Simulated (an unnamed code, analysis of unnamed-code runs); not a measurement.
**A hop of S in SrAl2S4 (Cccm), charge 0**

Wanted: path and barrier of a jump of S in SrAl2S4 (Cccm) at charge 0. The case: V_S hop (3.4 Å), in a cell of 56 host atoms with 1 S taken out.

Main program and level: unnamed code; plane-wave PAW DFT, PBEsol; nudged elastic band between two relaxed defect structures.

### 1. The structure

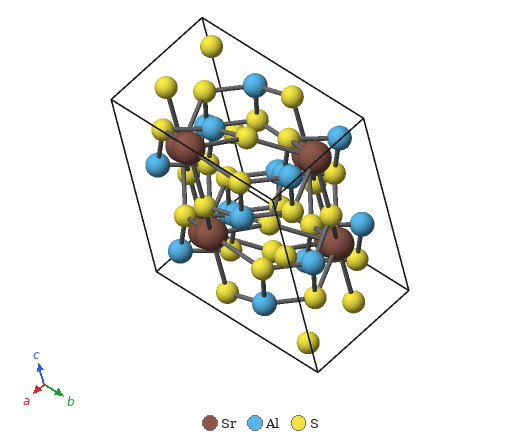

The starting structure, seen slightly off an axis (strontium brown, aluminium blue, sulfur yellow). Bonds to atoms that aren't drawn are left out.

The cell holds 55 atoms: 8 Sr, 16 Al and 31 S. Its edges and angles: a = 14.695 Å, b = 11.978 Å, c = 11.937 Å, α = 75.8°, β = 52.2°, γ = 52.0°. It derives from SrAl2S4 (space group Cccm). Nearest the centre at fractional (0.501, 0.501, 0.749): Al14 at 1.48 Å, Al12 at 1.48 Å, S48 at 1.70 Å, S30 at 3.33 Å, S28 at 3.33 Å, S32 at 3.48 Å, S26 at 3.48 Å, S31 at 3.51 Å.

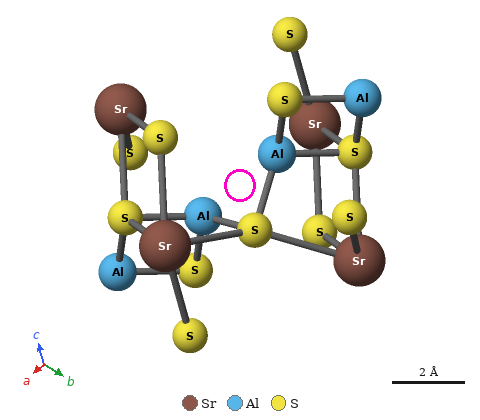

The atoms within 5 Å of the centre. A ring marks the middle of the ideal hop wherever no atom is near it.

The cell's shortest repeat is 11.8 Å.

### 2. Relaxation of the start point, charge 0

A barrier is counted from a minimum, so both ends are relaxed first. Small random displacements break the symmetry of the ideal sites, so that the defect can distort if it gains by it.

Contents of q0.start/input.yaml:

```yaml
crystal:
  lattice:
    - [0.0, 10.36681709, 10.41477452]
    - [5.91708563, 0.0, 10.41477452]
    - [5.91708563, 10.36681709, 0.0]
  atoms:
    - { symbol: Sr, position: [0.375, 0.875, 0.125] }
    - { symbol: Sr, position: [0.375, 0.875, 0.625] }
    - { symbol: Sr, position: [0.875, 0.375, 0.125] }
    - { symbol: Sr, position: [0.875, 0.375, 0.625] }
    - { symbol: Sr, position: [0.125, 0.625, 0.375] }
    - { symbol: Sr, position: [0.125, 0.625, 0.875] }
    - { symbol: Sr, position: [0.625, 0.125, 0.375] }
    - { symbol: Sr, position: [0.625, 0.125, 0.875] }
    - { symbol: Al, position: [0.11860939, 0.88139061, 0.11981368] }
    - { symbol: Al, position: [0.11860939, 0.88139061, 0.61981368] }
    - { symbol: Al, position: [0.61860939, 0.38139061, 0.11981368] }
    - { symbol: Al, position: [0.61860939, 0.38139061, 0.61981368] }
    - { symbol: Al, position: [0.38139061, 0.61860939, 0.38018632] }
    - { symbol: Al, position: [0.38139061, 0.61860939, 0.88018632] }
    - { symbol: Al, position: [0.88139061, 0.11860939, 0.38018632] }
    - { symbol: Al, position: [0.88139061, 0.11860939, 0.88018632] }
    - { symbol: Al, position: [0.36981368, 0.13018632, 0.36860939] }
    - { symbol: Al, position: [0.36981368, 0.13018632, 0.86860939] }
    - { symbol: Al, position: [0.86981368, 0.63018632, 0.36860939] }
    - { symbol: Al, position: [0.86981368, 0.63018632, 0.86860939] }
    - { symbol: Al, position: [0.13018632, 0.36981368, 0.13139061] }
    - { symbol: Al, position: [0.13018632, 0.36981368, 0.63139061] }
    - { symbol: Al, position: [0.63018632, 0.86981368, 0.13139061] }
    - { symbol: Al, position: [0.63018632, 0.86981368, 0.63139061] }
    - { symbol: S, position: [0.32363615, 0.67636385, 0.09106717] }
    - { symbol: S, position: [0.32363615, 0.67636385, 0.59106717] }
    - { symbol: S, position: [0.82363615, 0.17636385, 0.09106717] }
    - { symbol: S, position: [0.82363615, 0.17636385, 0.59106717] }
    - { symbol: S, position: [0.17636385, 0.82363615, 0.40893283] }
    - { symbol: S, position: [0.17636385, 0.82363615, 0.90893283] }
    - { symbol: S, position: [0.67636385, 0.32363615, 0.40893283] }
    - { symbol: S, position: [0.67636385, 0.32363615, 0.90893283] }
    - { symbol: S, position: [0.34106717, 0.15893283, 0.07363615] }
    - { symbol: S, position: [0.34106717, 0.15893283, 0.57363615] }
    - { symbol: S, position: [0.84106717, 0.65893283, 0.07363615] }
    - { symbol: S, position: [0.84106717, 0.65893283, 0.57363615] }
    - { symbol: S, position: [0.15893283, 0.34106717, 0.42636385] }
    - { symbol: S, position: [0.15893283, 0.34106717, 0.92636385] }
    - { symbol: S, position: [0.65893283, 0.84106717, 0.42636385] }
    - { symbol: S, position: [0.65893283, 0.84106717, 0.92636385] }
    - { symbol: S, position: [0.41743096, 0.91743096, 0.33256904] }
    - { symbol: S, position: [0.41743096, 0.91743096, 0.83256904] }
    - { symbol: S, position: [0.91743096, 0.41743096, 0.33256904] }
    - { symbol: S, position: [0.91743096, 0.41743096, 0.83256904] }
    - { symbol: S, position: [0.08256904, 0.08256904, 0.16743096] }
    - { symbol: S, position: [0.08256904, 0.08256904, 0.66743096] }
    - { symbol: S, position: [0.58256904, 0.58256904, 0.16743096] }
    - { symbol: S, position: [0.58256904, 0.58256904, 0.66743096] }
    - { symbol: S, position: [0.08256904, 0.58256904, 0.16743096] }
    - { symbol: S, position: [0.08256904, 0.58256904, 0.66743096] }
    - { symbol: S, position: [0.58256904, 0.08256904, 0.16743096] }
    - { symbol: S, position: [0.58256904, 0.08256904, 0.66743096] }
    - { symbol: S, position: [0.41743096, 0.41743096, 0.33256904] }
    - { symbol: S, position: [0.91743096, 0.91743096, 0.33256904] }
    - { symbol: S, position: [0.91743096, 0.91743096, 0.83256904] }
basis:
  ecutwfc: 420
  xc_grid: 2
hamiltonian:
  xc: pbesol
kpoints:
  mp_grid: { grid: [1, 1, 1], shift: [0.25, 0.25, 0.25] }
scf:
  occupations: { method: fixed }
  max_iter: 120
output:
  forces: true
relax:
  f_tol: 0.02
  max_steps: 70
  random_displacement: { amplitude: 0.03, seed: 7104 }
```

The run is started by

```console
$ dft run input.yaml --threads 4 --pin off --max-ram 7536MiB --backend cpu --events-out ev --progress --plain --runs-dir out
```

Numbers of over 12 decimals in the logs are rounded to 6 here.

Log:

```text
[... repeated set-up lines and file paths are left out, and long positions are rounded to six places ...]
The last accepted step is kept in <dir> (removed where the run ends without a failure and the disk answers)
Engine: dft, aarch64-unknown-linux-gnu
Pseudopotentials: kind: paw
Pseudopotential: Sr, paw, valence charge 10, recommended cutoff 420 eV (normal), Sr.paw
Pseudopotential: Al, paw, valence charge 3, recommended cutoff 420 eV (normal), Al.paw
Pseudopotential: S, paw, valence charge 6, recommended cutoff 420 eV (normal), S.paw
Functional definition: PBEsol
  exchange = pbesol_x
  correlation = pbesol_c
Crystal: 55 atoms, lattice volume = 1277.713 Å³
Basis set: ecut = 420 eV, 24919 PW (Γ), exchange–correlation on 200×162×160 points (8 copies of the dense FFT grid, shifted against one another)
Bands: 212, of which v1, the nominal top of the filled ones, is band 157 counted from 1 (156 counted from 0)
Symmetry: 1 space group operations
k-points: 1
Non-local potential: Sr, projectors of the file, l = 0: 3, l = 1: 2, l = 2: 2
Non-local potential: Al, projectors of the file, l = 0: 2, l = 1: 2, l = 2: 1
Non-local potential: S, projectors of the file, l = 0: 2, l = 1: 2, l = 2: 2
PAW form: soft (Blöchl's): semilocal exchange-correlation on the pseudo side does not see the compensation charge
PAW frozen core: Sr, regenerated for the run's functional, and the local potential with it (the file was generated under x = pbe(κ = 0.804, μ = 0.219515), c = pbe(β = 0.066725))
PAW frozen core: Al, regenerated for the run's functional, and the local potential with it (the file was generated under x = pbe(κ = 0.804, μ = 0.219515), c = pbe(β = 0.066725))
PAW frozen core: S, regenerated for the run's functional, and the local potential with it (the file was generated under x = pbe(κ = 0.804, μ = 0.219515), c = pbe(β = 0.066725))
PAW one-centre angular grid: Sr, 110 points (default); XC on 64 Gauss nodes
PAW one-centre angular grid: Al, 110 points (default); XC on 64 Gauss nodes
PAW one-centre angular grid: S, 110 points (default); XC on 64 Gauss nodes
Initial density: superposition of atomic densities (neutral atoms: chi_scale 0, normalization atom), corrected by the library's trained network
Initial wavefunctions: pseudopotential atomic-orbital guess
Functional: x = pbesol(κ = 0.804, μ = 0.123457), c = pbesol(β = 0.046)
SCF iter   1: F=—  HF=-63840.801169 eV  |F-HF|=—  |Δ(HF+E_count)|=         —  Δρ=3.80e-3  dr2=3.56e-1  ethr=1.77e-3  ⟨swp⟩=9.0  Hψ=764  notcnv=0  defer=51
preconditioner: auto → Resta (q_TF=auto, 2.159 Å⁻¹)  ε∞=3.4  [insulator: Δε(μ)=1.942 eV  Ē_g=11.520 eV  n_scr=192 (ndim 8)  ℏωp=17.9 eV  f_vac=0.037  ε∞_Penn≈3.4]
SCF iter   2: F=—  HF=-63840.717262 eV  |F-HF|=—  |Δ(HF+E_count)|=   8.39e-2  Δρ=1.52e-3  dr2=5.31e-2  ethr=1.13e-4  ⟨swp⟩=3.0  Hψ=317  notcnv=0  defer=53
SCF iter   3: F=—  HF=-63840.709687 eV  |F-HF|=—  |Δ(HF+E_count)|=   7.58e-3  Δρ=4.58e-4  dr2=3.75e-3  ethr=1.69e-5  ⟨swp⟩=4.0  Hψ=264  notcnv=0  defer=43
automatic band count: iteration 3 solves 202 bands in place of 212: the levels show a gap, and the empty bands left out lie too high to hold charge; the band table lists the bands solved (type scf.n_extra_bands for more)
SCF iter   4: F=—  HF=-63840.710979 eV  |F-HF|=—  |Δ(HF+E_count)|=   1.29e-3  Δρ=8.45e-5  dr2=1.63e-4  ethr=1.19e-6  ⟨swp⟩=3.0  Hψ=352  notcnv=0  defer=43
SCF iter   5: F=—  HF=-63840.711028 eV  |F-HF|=—  |Δ(HF+E_count)|=   4.88e-5  Δρ=2.95e-5  dr2=2.81e-5  ethr=5.20e-8  ⟨swp⟩=2.0  Hψ=257  notcnv=0  defer=43
SCF iter   6: F=-63840.711036 eV  HF=-63840.711036 eV  |F-HF|=3.86e-7  |Δ(HF+E_count)|=   7.86e-6  Δρ=9.88e-6  dr2=3.18e-6  ethr=3.18e-9  ⟨swp⟩=5.0  Hψ=672  notcnv=0
SCF 1 converged in 6 iterations: F = -63840.711036 eV  dr2 = 3.18e-6
  greatest PAW one-centre occupation: 0.986 electrons in one spin orbital (limit 2), on the Sr atom at site 2 (counted from 0), in its partial waves of l = 0
relax step   1: F+E_penalty+E_count = -63840.71103628 eV  Δ(F+E_penalty+E_count) = +0.000e0 eV  max|allowed force component| = 1.512e0 eV/Å  Δτ_max = 0.0000 Å  (6 SCF iters, dr2 threshold 1.00e-5 eV, accepted)
[... the SCF cycles and remarks between the steps are left out from here to the last step ...]
relax step   2: F+E_penalty+E_count = -63841.20960425 eV  Δ(F+E_penalty+E_count) = -4.986e-1 eV  max|allowed force component| = 3.279e-1 eV/Å  Δτ_max = 0.1996 Å  (5 SCF iters, dr2 threshold 1.00e-4 eV, accepted)
relax step   3: F+E_penalty+E_count = -63841.27979007 eV  Δ(F+E_penalty+E_count) = -7.019e-2 eV  max|allowed force component| = 1.501e-1 eV/Å  Δτ_max = 0.0748 Å  (5 SCF iters, dr2 threshold 6.72e-6 eV, accepted)
relax step   4: F+E_penalty+E_count = -63841.28722780 eV  Δ(F+E_penalty+E_count) = -7.438e-3 eV  max|allowed force component| = 3.611e-2 eV/Å  Δτ_max = 0.0188 Å  (5 SCF iters, dr2 threshold 1.41e-6 eV, accepted)
relax step   5: F+E_penalty+E_count = -63841.28613758 eV  Δ(F+E_penalty+E_count) = +1.090e-3 eV  max|allowed force component| = 4.238e-2 eV/Å  Δτ_max = 0.0164 Å  (6 SCF iters, rejected (line search))
SCF iter   1: F=—  HF=-63841.287947 eV  |F-HF|=—  |Δ(HF+E_count)|=         —  Δρ=5.14e-4  dr2=3.05e-3  ethr=9.11e-6  ⟨swp⟩=4.0  Hψ=351  notcnv=0  defer=43
automatic band count: iteration 1 solves 202 bands in place of 212: the levels show a gap, and the empty bands left out lie too high to hold charge; the band table lists the bands solved (type scf.n_extra_bands for more)
SCF iter   2: F=—  HF=-63841.287587 eV  |F-HF|=—  |Δ(HF+E_count)|=   3.60e-4  Δρ=2.79e-4  dr2=8.01e-4  ethr=9.72e-7  ⟨swp⟩=2.0  Hψ=359  notcnv=0  defer=43
SCF iter   3: F=—  HF=-63841.287474 eV  |F-HF|=—  |Δ(HF+E_count)|=   1.13e-4  Δρ=4.33e-5  dr2=2.83e-5  ethr=2.55e-7  ⟨swp⟩=3.0  Hψ=312  notcnv=0  defer=41
SCF iter   4: F=—  HF=-63841.288454 eV  |F-HF|=—  |Δ(HF+E_count)|=   9.80e-4  Δρ=9.81e-6  dr2=1.75e-6  ethr=9.00e-9  ⟨swp⟩=2.0  Hψ=264  notcnv=0  defer=39
SCF iter   5: F=—  HF=-63841.288454 eV  |F-HF|=—  |Δ(HF+E_count)|=   4.75e-7  Δρ=3.13e-6  dr2=2.10e-7  ethr=5.57e-10  ⟨swp⟩=2.0  Hψ=312  notcnv=0  defer=39
SCF iter   6: F=-63841.288454 eV  HF=-63841.288454 eV  |F-HF|=1.95e-8  |Δ(HF+E_count)|=   7.90e-8  Δρ=9.83e-7  dr2=2.60e-8  ethr=3.18e-11  ⟨swp⟩=5.0  Hψ=615  notcnv=0
SCF 6 converged in 6 iterations: F = -63841.288454 eV  dr2 = 2.60e-8
relax step   6: F+E_penalty+E_count = -63841.28845412 eV  Δ(F+E_penalty+E_count) = -1.226e-3 eV  max|allowed force component| = 1.127e-2 eV/Å  Δτ_max = 0.0079 Å  (6 SCF iters, accepted)
SCF converged after 6 iterations
Free energy (F): -63841.288454 eV
Harris-Foulkes:  -63841.288454 eV  (|F-HF|=1.95e-8)
Internal energy: -63841.288454 eV  (E = F + TS)
E sigma→0 (E₀):  -63841.288454 eV
Fermi energy:    5.263223 eV
--- Per-component energies (eV) ---
  E_band       = -1021.553928
  E_kinetic    = 5669.208880
  E_local      = -10422.775090  (includes V_loc(G=0)·N_el)
  E_nonlocal   = 2673.535817
  E_hartree    = 3047.992634
  E_xc         = -5001.525087
  E_vxc        = -4490.655921  (∫ρ·V_xc dr)
  E_paw        = -46542.802510  (= ΣΔE_a)
  E_vpaw       = -546.853032  (= ΣTr[D̂ρ^β])
  E_aug_tail   = -0.000000  (compensation charges beyond the density's cutoff)
  E_ewald      = -13268.224529
  E_core_change = 3.301432  (= ΣΔE_core)
  E_smearing   = -0.000000  (= −TS)
  E_closure    = -0.000000  (closes the sum)
  Σ components = -63841.288454   (vs F -63841.288454, Δ=0.00e0)
--- Forces (eV/Å), atoms counted from 1 ---
  atom   1  Sr     0.00245983     0.00343584     0.00204377
  atom   2  Sr    -0.00027306     0.00194898    -0.00078178
  [... 9 atoms left out ...]
  atom  12  Al    -0.00882554     0.00434986     0.00221787
  [... 1 atom left out ...]
  atom  14  Al    -0.00166638    -0.00609772     0.00034123
  [... 10 atoms left out ...]
  atom  25  S      0.00459634     0.00705763    -0.00162341
  atom  26  S     -0.00047739    -0.00260902     0.00101278
  [... 1 atom left out ...]
  atom  28  S      0.00909142     0.00489733    -0.00113439
  [... 1 atom left out ...]
  atom  30  S     -0.00057701    -0.00422971    -0.00523280
  atom  31  S      0.00569872    -0.00595723    -0.00406241
  atom  32  S      0.00002013    -0.00051245    -0.00068639
  [... 15 atoms left out ...]
  atom  48  S      0.00345202    -0.00175512    -0.00345428
  [... 7 atoms left out ...]
  max |Σ_I F_I| component: 3.46e-5 eV/Å
--- Relaxed structure (6 steps of the walk, 5 accepted, 0 SCFs on fresh bases) ---
  F+E_penalty+E_count = -63841.28845412 eV   max|allowed force component| = 1.127e-2 eV/Å
  atoms:
    - { symbol: Sr, position: [0.375026, 0.873023, 0.123277] }
    - { symbol: Sr, position: [0.377270, 0.871958, 0.625550] }
    [... 9 atoms left out ...]
    - { symbol: Al, position: [0.601068, 0.392305, 0.638124] }
    [... 1 atom left out ...]
    - { symbol: Al, position: [0.391556, 0.601813, 0.868933] }
    [... 10 atoms left out ...]
    - { symbol: S, position: [0.327237, 0.669285, 0.084590] }
    - { symbol: S, position: [0.323485, 0.673733, 0.592460] }
    [... 1 atom left out ...]
    - { symbol: S, position: [0.815645, 0.181236, 0.597278] }
    [... 1 atom left out ...]
    - { symbol: S, position: [0.180391, 0.815968, 0.906322] }
    - { symbol: S, position: [0.669546, 0.328321, 0.418509] }
    - { symbol: S, position: [0.673768, 0.323547, 0.910424] }
    [... 15 atoms left out ...]
    - { symbol: S, position: [0.587371, 0.588433, 0.662850] }
    [... 7 atoms left out ...]
```

Run time: 53 s. Hardware: 4 threads of Arm Neoverse V1, shared host; peak memory 1.6 GiB.

Step by step:

| step | energy less that of the first step (eV) | largest force component (eV/Å) |
| --- | --- | --- |
| 1 | 0.0000 | 1.5124 |
| 2 | -0.4986 | 0.3279 |
| 3 | -0.5688 | 0.1501 |
| 4 | -0.5762 | 0.0361 |
| 5 | -0.5751 | 0.0424 |
| 6 | -0.5774 | 0.0113 |

Relaxation step 5 was tried and not accepted.

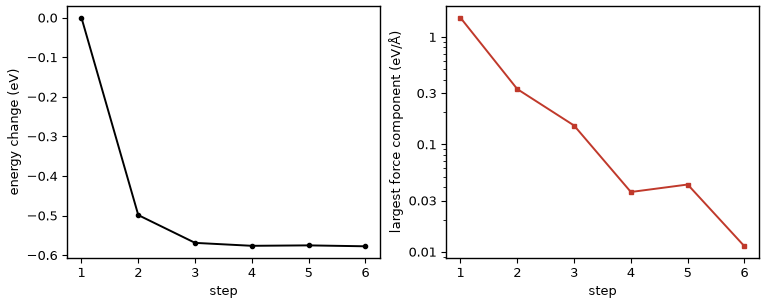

Energy and largest force along the relaxation.

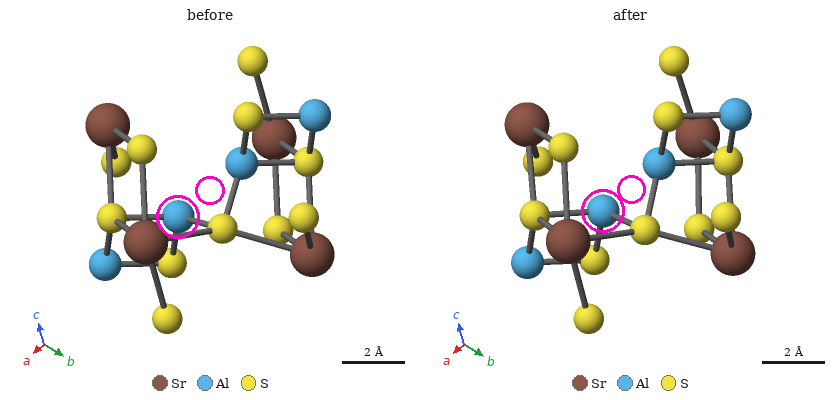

Before and after: the atoms that start within 5 Å of the centre. Al12, which moves most, is ringed if it is among them. A ring with no atom in it marks the middle of the ideal hop.

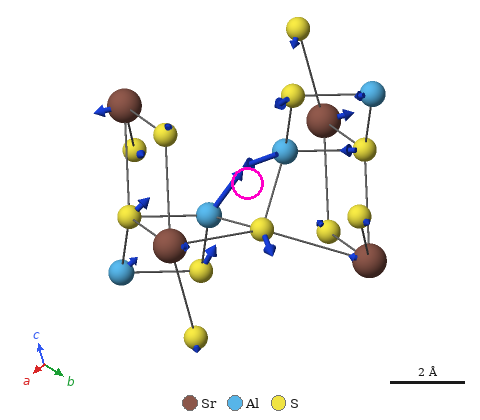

Displacements in the relaxation from the typed sites near the centre, exaggerated, the mean shift taken out; the longest in the cell stands for 0.18 Å. A ring marks the middle of the ideal hop wherever no atom is near it.

The atoms that moved most (Å, from the sites as typed, ahead of the random displacement, the mean shift of all atoms taken out):

| atom | dx | dy | dz | length |
| --- | --- | --- | --- | --- |
| Al12 | 0.172 | 0.008 | -0.066 | 0.185 |
| Al14 | -0.167 | -0.011 | -0.066 | 0.180 |
| S48 | 0.007 | 0.002 | 0.114 | 0.114 |
| S25 | -0.081 | -0.030 | -0.033 | 0.092 |
| S31 | 0.084 | 0.029 | -0.019 | 0.091 |
| S28 | 0.065 | -0.018 | -0.030 | 0.074 |
| S30 | -0.061 | 0.015 | -0.035 | 0.072 |
| Sr8 | -0.057 | 0.041 | 0.001 | 0.070 |

Neighbours of S48 at the end:

| atom | distance (Å) |
| --- | --- |
| Al14 | 2.304 |
| Al12 | 2.309 |
| Sr2 | 3.047 |
| Sr4 | 3.048 |
| S42 | 3.407 |
| S43 | 3.416 |
| Al24 | 3.707 |
| Al19 | 3.725 |
| S30 | 3.759 |
| S28 | 3.761 |

This step gave:

| Quantity | Value |
| --- | --- |
| free energy | -63841.2885 eV |
| r.m.s. move of the farther half of the atoms | 0.01437 Å |
| largest move from the ideal geometry of this structure, a common shift of the far atoms taken out | 0.1863 Å |

The relaxation gained 0.577 eV and ended with a largest force component of 0.011 eV/Å.

(Part 1 of 5 ends here.)

[Logs are printed without paths, hosts, clocks, repeated set-up lines and the standing remarks that a program may print on its own settings, such as how far it seeks lower states.]

[Hosts, paths, dates, database ids (printed as entryN), source tags and the programs' standing remarks are cut or masked in the printed files.]
